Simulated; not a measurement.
```
Ce Sb
1.0
     3.19950    6.39900   -3.19950
    -3.19950    0.00000   -3.19950
    -3.19950    0.00000    3.19950
Ce Sb
2 2
Direct
  0.50343 0.50000 0.01778
  0.00343 0.00000 0.01778
  0.99145 0.50136 0.49819
  0.49145 0.00136 0.49819
```

Space group P1; changed on purpose from its base cell (atoms moved at random by about 0.05 A); the SCF solution may not be the lowest one; no Hubbard U on the f states and no spin–orbit coupling; spin-polarised.

Method: Kohn-Sham DFT of a periodic cell, PBE, built-in PAW.

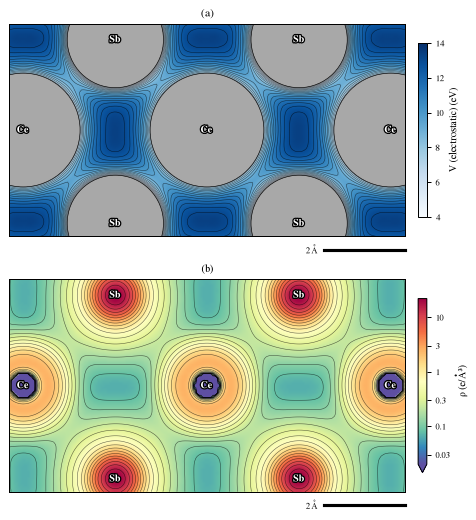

CeSb. (a) electrostatic potential energy of an electron; (b) valence charge density (pseudo) on the (100) plane of the cell of the magnetic structure. Grey discs cover the atomic cores in the potential map.

In a PAW calculation such maps are meaningful between the atoms, not at the nuclei.

What do the fields say about this system?

Answer. The section cuts through Ce and Sb sites.
Ce–Sb (3.18 Å): ρ is about 0.22 e/Å³ halfway.
Ce–Sb (3.23 Å): the density is about 0.2 e/Å³ at the midpoint.
Between the atoms the lowest density in this plane is 0.07 e/Å³.
Outside the cores the potential energy rises away from the atoms and is highest about 2.1 Å from the nearest atoms; its zero is arbitrary.

How are the moments arranged in this solution?

Answer. Parallel moments, as they must be, since the calculation's own cell holds one magnetic site; site moments Ce: +0.8 μB (×2) in one cell of 4 atoms.

Timing: a run of the PBE single point behind this (2 atoms in its input) took 1.8 min of wall time on one thread of Intel Xeon at 2.3 GHz, with a peak memory of 0.81 GiB. The command was `dft run input.yaml --threads 1 --pin off --max-ram 3584MiB --backend cpu --events-out ev --progress --plain --runs-dir out`. The host was shared, so the time is rough. The program was a development build.
